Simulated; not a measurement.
## Sn2O3: geometry relaxation (part 1 of 3)

The run: geometry relaxation of Sn2O3 (slab, 5 atoms in the cell). Method and program: DFT PBE+D3(BJ), scalar-relativistic, plane waves, PAW, PAW set soft_1, spin-polarised.

The structure derives from an entry of the Crystallography Open Database. The input holds or restrains some coordinates. Figures and captions count atoms from 1; the log counts them from 0 in places.

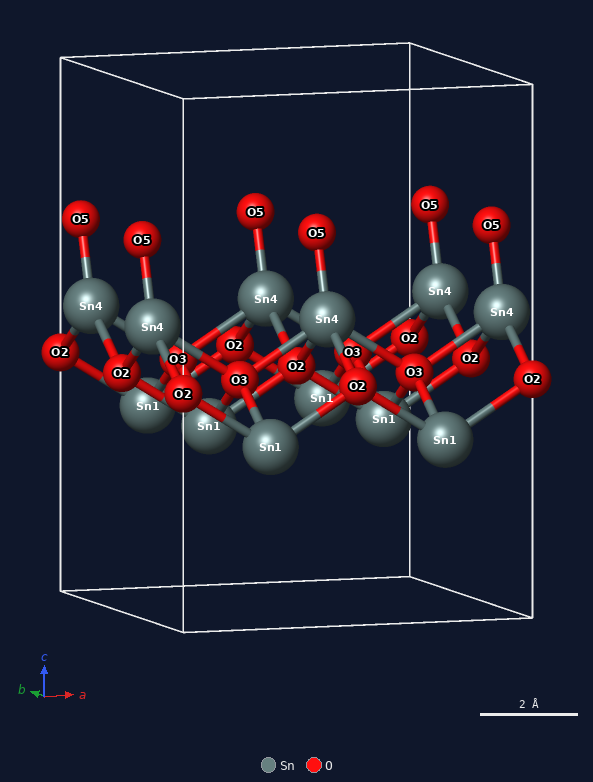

**Figure 1.** The input geometry (ball-and-stick view of the 2 × 2 repeat of the cell, with the vacuum cut short, seen slightly off an axis; atoms are numbered from 1 in the order of the input).

### Input
```yaml
crystal:
  lattice:
    - [3.8201707215, 0.0, 0.0]
    - [0.0, 3.8201707215, 0.0]
    - [0.0, 0.0, 17.8630363687]
  atoms:
    - { symbol: Sn, position: [0.5, 0.0, 0.2239260962] }
    - { symbol: O, position: [0.0, 0.0, 0.2900692848] }
    - { symbol: O, position: [0.5, 0.5, 0.2900692848] }
    - { symbol: Sn, position: [0.0, 0.5, 0.3562124735] }
    - { symbol: O, position: [0.0, 0.6666666667, 0.4530395355], spin: 2.0 }
basis:
  ecutwfc: 420
kpoints:
  mp_grid: { grid: [7, 7, 1] }
hamiltonian:
  xc: pbe
  pseudopotentials: { kind: paw, paw: { folder: soft_1 } }
  dispersion: d3bj
scf:
  occupations: { method: gaussian, width: 0.05 }
output:
  forces: true
  eigenvalues: true
  populations: true
magnetization:
  spin_polarized: true
relax:
  adjacent_minimum: "off"
  f_tol: 0.025
  max_steps: 16
  constraints: [{ sites: [0, 1, 2, 3] }, { sites: [4], fix: xy }]
efield:
  axis: 3
  dipole_correction: true
  ramp_width: 0.04
```

Machine: 1 thread of AMD EPYC 7571, 32 GiB of memory available, shared host.

Launch command:
```bash
dft run input.yaml --threads 1 --pin off --max-ram 3072MiB --backend cpu --events-out ev --progress --plain --runs-dir out
```

### Log
```
Engine: dft, x86_64-unknown-linux-gnu
Pseudopotentials: kind: paw
Pseudopotential: Sn, paw, valence charge 14, recommended cutoff 420 eV (normal), [file]
Pseudopotential: O, paw, valence charge 6, recommended cutoff 420 eV (normal), [file]
Functional definition: PBE
  parameter kappa = 0.804
  parameter beta = 0.06672455060314922
  exchange = pbe_x(kappa = kappa, mu = beta*pi^2/3)
  correlation = pbe_c(beta = beta)
Crystal: 5 atoms, lattice volume = 260.688 Å³
Basis set: ecut = 420 eV, 5099 PW (Γ), exchange–correlation on 54×54×240 points (8 copies of the dense FFT grid, shifted against one another)
Bands: 29, of which v1, the nominal top of the filled ones, is band 23 counted from 1 (22 counted from 0)
Symmetry: 2 space group operations
k-points: 16 of 49 (time reversal used)
Non-local potential: Sn, projectors of the file, l = 0: 2, l = 1: 2, l = 2: 2, l = 3: 1
Non-local potential: O, projectors of the file, l = 0: 2, l = 1: 2, l = 2: 1
PAW form: soft (Blöchl's): semilocal exchange-correlation on the pseudo side does not see the compensation charge
PAW one-centre angular grid: Sn, 590 points (default); XC on 64 Gauss nodes
PAW one-centre angular grid: O, 110 points (default); XC on 64 Gauss nodes
Initial density: superposition of atomic densities (neutral atoms: chi_scale 0, normalization atom)
Starting moments: Σ|m| = 2 μB on 1 of 5 sites
Initial wavefunctions: pseudopotential atomic-orbital guess
Functional: x = pbe(κ = 0.804, μ = 0.2195149727645171), c = pbe(β = 0.06672455060314922)
SCF iter   1: F=—  HF=-13753.531606 eV  |F-HF|=—  |Δ(HF+E_count)|=         —  Δρ=6.71e-2 (↑3.36e-2 ↓6.71e-2)  dr2=2.39e1  dr2_m=2.62e0  M=0.000 μB ∫|m|=0.503 μB  β_m=0.30  ethr=3.10e-3  p=0.000 e·Å  D=2.96e-6 V/Å  ΔV_dip=-0.00 eV  dr2_dipole=1.85e0  V_vac-E_F(+/−)=7.10/7.10 eV  ⟨swp⟩=7.3  Hψ=4828  notcnv=0
efield: sawtooth ramp at fractional position 0.8185 (placed from the atoms, in the widest stretch of the axis that holds none; the zero of the levels goes with the place), width 0.0400; the density the first Hamiltonian is built on has a dipole p = 0.000 e·Å; the dipole correction subtracts the counter field D = 2.96e-6 V/Å, which shifts the + side's vacuum level by -0.00 eV against the − side's; the planar-averaged density in the ramp window peaks in size at 1.7e-6 e/Å³
preconditioner: auto → Resta (q_TF=auto, 2.043 Å⁻¹)  ε∞=1.8  [insulator: Δε(μ)=0.963 eV  Ē_g=17.910 eV  σ=0.050 eV  W_gap=1.00  n_scr=38 (ndim 8)  ℏωp=15.6 eV  f_vac=0.614  D(μ)=0.00/eV (n_scr^D=0)  ε∞_Penn≈1.8  vacuum switching on, ρ_ref=2.3e-2 e/Å³]
spin=Collinear: Resta preconditioning applied to the charge; magnetization (m = ρ↑ − ρ↓) channel mixes plain (no charge-response kernel on spin).
SCF iter   2: F=—  HF=-13748.761388 eV  |F-HF|=—  |Δ(HF+E_count)|=    4.77e0  Δρ=3.13e-2 (↑3.13e-2 ↓1.20e-2)  dr2=5.28e0  dr2_m=5.28e-1  M=0.411 μB ∫|m|=0.973 μB  β_m=0.30  ethr=3.10e-3  p=-0.470 e·Å  D=-3.26e-1 V/Å  ΔV_dip=5.82 eV  dr2_dipole=8.93e-1  V_vac-E_F(+/−)=8.17/2.35 eV  ⟨swp⟩=4.5  Hψ=2516  notcnv=0  defer=55  κ⁻¹=1.0e0(r=1)
preconditioner: auto → LDOS  [metal: Δε(μ)=0.025 eV  Ē_g=17.152 eV  σ=0.050 eV  W_gap=0.28  n_scr=38 (ndim 8)  ℏωp=15.6 eV  f_vac=0.620  D(μ)=2.50/eV (n_scr^D=6)]
spin=Collinear: LDOS preconditioning applied to the charge; magnetization (m = ρ↑ − ρ↓) channel mixes plain (no charge-response kernel on spin).
SCF iter   3: F=—  HF=-13748.610550 eV  |F-HF|=—  |Δ(HF+E_count)|=   1.51e-1  Δρ=2.29e-2 (↑1.88e-2 ↓2.29e-2)  dr2=1.28e0  dr2_m=8.09e-1  M=0.000 μB ∫|m|=0.566 μB  β_m=0.30  ethr=3.10e-3  p=-0.340 e·Å  D=-2.36e-1 V/Å  ΔV_dip=4.21 eV  dr2_dipole=5.27e-2  V_vac-E_F(+/−)=8.35/4.14 eV  ⟨swp⟩=3.0  Hψ=1481  notcnv=0  defer=49  κ⁻¹=3.1e-2(r=2)
SCF iter   4: F=—  HF=-13748.537669 eV  |F-HF|=—  |Δ(HF+E_count)|=   7.29e-2  Δρ=1.75e-2 (↑1.75e-2 ↓1.02e-2)  dr2=3.32e-1  dr2_m=3.95e-1  M=0.041 μB ∫|m|=0.549 μB  β_m=0.30  ethr=2.79e-3  p=-0.431 e·Å  D=-2.99e-1 V/Å  ΔV_dip=5.35 eV  dr2_dipole=4.17e-2  V_vac-E_F(+/−)=8.50/3.15 eV  ⟨swp⟩=2.2  Hψ=1527  notcnv=0  defer=57  κ⁻¹=2.0e-3(r=3)
SCF iter   5: F=—  HF=-13748.594435 eV  |F-HF|=—  |Δ(HF+E_count)|=   5.68e-2  Δρ=1.27e-2 (↑9.22e-3 ↓1.27e-2)  dr2=7.56e-2  dr2_m=2.82e-1  M=0.000 μB ∫|m|=0.422 μB  β_m=0.30  ethr=7.23e-4  p=-0.397 e·Å  D=-2.76e-1 V/Å  ΔV_dip=4.92 eV  dr2_dipole=8.90e-3  V_vac-E_F(+/−)=8.56/3.64 eV  ⟨swp⟩=2.7  Hψ=1418  notcnv=0  defer=57  κ⁻¹=1.8e-4(r=4)
SCF iter   6: F=—  HF=-13748.646312 eV  |F-HF|=—  |Δ(HF+E_count)|=   5.19e-2  Δρ=9.32e-3 (↑7.75e-3 ↓9.32e-3)  dr2=1.90e-2  dr2_m=1.73e-1  M=0.000 μB ∫|m|=0.354 μB  β_m=0.30  ethr=1.64e-4  p=-0.401 e·Å  D=-2.78e-1 V/Å  ΔV_dip=4.97 eV  dr2_dipole=3.29e-3  V_vac-E_F(+/−)=8.57/3.60 eV  ⟨swp⟩=2.0  Hψ=1278  notcnv=0  defer=58  κ⁻¹=1.3e-4(r=5)
SCF iter   7: F=—  HF=-13748.679029 eV  |F-HF|=—  |Δ(HF+E_count)|=   3.27e-2  Δρ=6.85e-3 (↑6.58e-3 ↓6.85e-3)  dr2=2.28e-3  dr2_m=1.08e-1  M=0.000 μB ∫|m|=0.297 μB  β_m=0.30  ethr=4.14e-5  p=-0.407 e·Å  D=-2.82e-1 V/Å  ΔV_dip=5.04 eV  dr2_dipole=3.86e-4  V_vac-E_F(+/−)=8.59/3.55 eV  ⟨swp⟩=2.0  Hψ=1351  notcnv=0  defer=59
Mixer restart at iter 7: flushing history
spin-set hold released at iteration 7 (site moments contracting): the magnetisation degrees of freedom join the quasi-Newton model from the next iteration; the mixer history was flushed
SCF iter   8: F=—  HF=-13748.699042 eV  |F-HF|=—  |Δ(HF+E_count)|=   2.00e-2  Δρ=5.38e-3 (↑5.38e-3 ↓5.36e-3)  dr2=3.25e-4  dr2_m=6.89e-2  M=0.000 μB ∫|m|=0.249 μB  β_m=0.59  ethr=4.95e-6  p=-0.411 e·Å  D=-2.85e-1 V/Å  ΔV_dip=5.10 eV  dr2_dipole=1.96e-7  V_vac-E_F(+/−)=8.63/3.53 eV  ⟨swp⟩=2.8  Hψ=1365  notcnv=0  defer=59
density mixer auto → msr1: a metal under ldos (density of states about μ 0.33 of a free-electron gas's, 38 screened modes)
SCF iter   9: F=—  HF=-13748.739588 eV  |F-HF|=—  |Δ(HF+E_count)|=   4.05e-2  Δρ=2.04e-3 (↑5.07e-4 ↓2.04e-3)  dr2=2.69e-2  dr2_m=3.29e-3  M=0.000 μB ∫|m|=0.070 μB  β_m=0.50  ethr=7.06e-7  p=-0.391 e·Å  D=-2.71e-1 V/Å  ΔV_dip=4.84 eV  dr2_dipole=8.52e-3  V_vac-E_F(+/−)=8.64/3.79 eV  ⟨swp⟩=4.9  Hψ=2843  notcnv=0  defer=59
SCF iter  10: F=—  HF=-13748.737116 eV  |F-HF|=—  |Δ(HF+E_count)|=   2.47e-3  Δρ=5.18e-4 (↑5.18e-4 ↓4.42e-4)  dr2=4.78e-4  dr2_m=4.96e-4  M=0.000 μB ∫|m|=0.032 μB  β_m=0.68  ethr=7.06e-7  p=-0.414 e·Å  D=-2.87e-1 V/Å  ΔV_dip=5.13 eV  dr2_dipole=9.73e-5  V_vac-E_F(+/−)=8.71/3.58 eV  ⟨swp⟩=3.8  Hψ=2545  notcnv=0  defer=59
SCF iter  11: F=—  HF=-13748.737806 eV  |F-HF|=—  |Δ(HF+E_count)|=   6.91e-4  Δρ=2.27e-4 (↑2.27e-4 ↓2.26e-4)  dr2=1.46e-4  dr2_m=9.21e-5  M=0.000 μB ∫|m|=0.014 μB  β_m=0.72  ethr=7.06e-7  p=-0.412 e·Å  D=-2.86e-1 V/Å  ΔV_dip=5.11 eV  dr2_dipole=4.89e-7  V_vac-E_F(+/−)=8.71/3.60 eV  ⟨swp⟩=2.6  Hψ=1836  notcnv=0  defer=59
SCF iter  12: F=—  HF=-13748.737926 eV  |F-HF|=—  |Δ(HF+E_count)|=   1.20e-4  Δρ=1.26e-4 (↑1.01e-4 ↓1.26e-4)  dr2=8.32e-5  dr2_m=1.34e-5  M=0.000 μB ∫|m|=0.005 μB  β_m=0.63  ethr=3.17e-7  p=-0.411 e·Å  D=-2.86e-1 V/Å  ΔV_dip=5.10 eV  dr2_dipole=1.87e-6  V_vac-E_F(+/−)=8.71/3.61 eV  ⟨swp⟩=3.4  Hψ=2016  notcnv=0  defer=59
SCF iter  13: F=—  HF=-13748.737926 eV  |F-HF|=—  |Δ(HF+E_count)|=   2.09e-7  Δρ=4.51e-5 (↑4.51e-5 ↓3.57e-5)  dr2=1.34e-5  dr2_m=2.12e-6  M=0.000 μB ∫|m|=0.002 μB  β_m=0.56  ethr=3.40e-8  p=-0.412 e·Å  D=-2.86e-1 V/Å  ΔV_dip=5.10 eV  dr2_dipole=5.38e-7  V_vac-E_F(+/−)=8.71/3.61 eV  ⟨swp⟩=14.8  Hψ=6091  notcnv=0
SCF iter  14: F=—  HF=-13748.737926 eV  |F-HF|=—  |Δ(HF+E_count)|=   6.37e-7  Δρ=2.15e-5 (↑1.97e-5 ↓2.15e-5)  dr2=9.95e-7  dr2_m=8.13e-7  M=0.000 μB ∫|m|=0.001 μB  β_m=0.62  ethr=2.92e-8  p=-0.412 e·Å  D=-2.86e-1 V/Å  ΔV_dip=5.11 eV  dr2_dipole=1.90e-9  V_vac-E_F(+/−)=8.71/3.60 eV  ⟨swp⟩=7.8  Hψ=3779  notcnv=0
SCF iter  15: F=—  HF=-13748.737926 eV  |F-HF|=—  |Δ(HF+E_count)|=   7.70e-7  Δρ=9.72e-6 (↑9.30e-6 ↓9.72e-6)  dr2=1.08e-7  dr2_m=1.96e-7  M=0.000 μB ∫|m|=0.001 μB  β_m=0.65  ethr=2.16e-9  p=-0.412 e·Å  D=-2.86e-1 V/Å  ΔV_dip=5.11 eV  dr2_dipole=7.77e-11  V_vac-E_F(+/−)=8.71/3.60 eV  ⟨swp⟩=5.9  Hψ=3278  notcnv=0
SCF iter  16: F=—  HF=-13748.737927 eV  |F-HF|=—  |Δ(HF+E_count)|=   2.26e-7  Δρ=3.84e-6 (↑3.84e-6 ↓3.77e-6)  dr2=7.50e-8  dr2_m=1.96e-8  M=0.000 μB ∫|m|=0.000 μB  β_m=0.62  ethr=2.34e-10  p=-0.412 e·Å  D=-2.86e-1 V/Å  ΔV_dip=5.11 eV  dr2_dipole=9.03e-10  V_vac-E_F(+/−)=8.71/3.60 eV  ⟨swp⟩=4.1  Hψ=2609  notcnv=0
SCF iter  17: F=-13748.737926 eV  HF=-13748.737927 eV  |F-HF|=4.70e-8  |Δ(HF+E_count)|=   2.29e-8  Δρ=2.70e-6 (↑2.70e-6 ↓2.40e-6)  dr2=5.83e-8  dr2_m=5.42e-9  M=0.000 μB ∫|m|=0.000 μB  ethr=1.63e-10  p=-0.412 e·Å  D=-2.86e-1 V/Å  ΔV_dip=5.11 eV  dr2_dipole=1.43e-10  V_vac-E_F(+/−)=8.71/3.60 eV  ⟨swp⟩=4.5  Hψ=2309  notcnv=0
WARN: the starting moments were not kept: the SCF closed with an absolute magnetisation of 8.5e-5 μB, where they sum to 2 μB in size (1 site). That is at most 0.1 of that sum. Measured as dr2_m measures the in/out step, that magnetisation stands 3.0e-9 eV from none, at or under the dr2_threshold of 1.6e-5 eV: it is no larger than a step whose dr2_m would equal this threshold. The system may hold no moment; this SCF shows only that its start led to no more than that. To try another start: raise the starting moments (crystal.atoms[].spin, magnetization.per_species, magnetization.initial_magnetization, or on a non-collinear deck that types none of these the spinor_matrix: blocks that start its atoms; where the total moment is fixed, keep their sum and leave initial_magnetization as it is; typed ones take the place of any that the run laid by itself, positive ones on a crystal's lanthanoids without a Hubbard term where scf.initial_density.shell_occupations: [] is typed) or, if the notice of its spin-set hold's release reads "site moments contracting" or "site moments show no strong build", lengthen the hold (scf.mixing.spin_hold: { on: { confirm: 4 } }). Each may lead to a state that holds a moment. A second SCF, from the converged charge density, with the starting moments and any scf.initial_density.shell_occupations laid on it anew, would have followed, and was not run: the deck does not ask for one (magnetization.retry_lost_moments is false, the default). To let it run, set magnetization.retry_lost_moments: true and run the deck again, where that key's refused combinations let it; where memory then withholds it, that run's warning says so.
SCF 1 converged in 17 iterations: F = -13748.737926 eV  dr2 = 5.83e-8
  greatest PAW one-centre occupation: 0.994 electrons in one spin orbital (limit 2), on the Sn atom at site 3 (counted from 0), in its partial waves of l = 2
relax step   1: F+E_penalty+E_count = -13748.73792648 eV  Δ(F+E_penalty+E_count) = +0.000e0 eV  max|allowed force component| = 2.593e-1 eV/Å  Δτ_max = 0.0000 Å  (17 SCF iters, dr2 threshold 1.56e-5 eV, accepted)
Initial density: handed on by an earlier stage of this run
Starting moments: Σ|m| = 2 μB on 1 of 5 sites; this step starts from the density that it was given
Initial wavefunctions: those handed on with the density
iter 1 solved again at ethr=2.21e-6 eV; its pass at ethr=3.10e-3 eV (dr2=1.02e-3 eV) is discarded
```

Cost: the PBE+D3(BJ) relaxation behind this (5 atoms in its input) took 3.8 min of wall time on one thread of AMD EPYC 7571. The machine was shared, and the program was a development build.
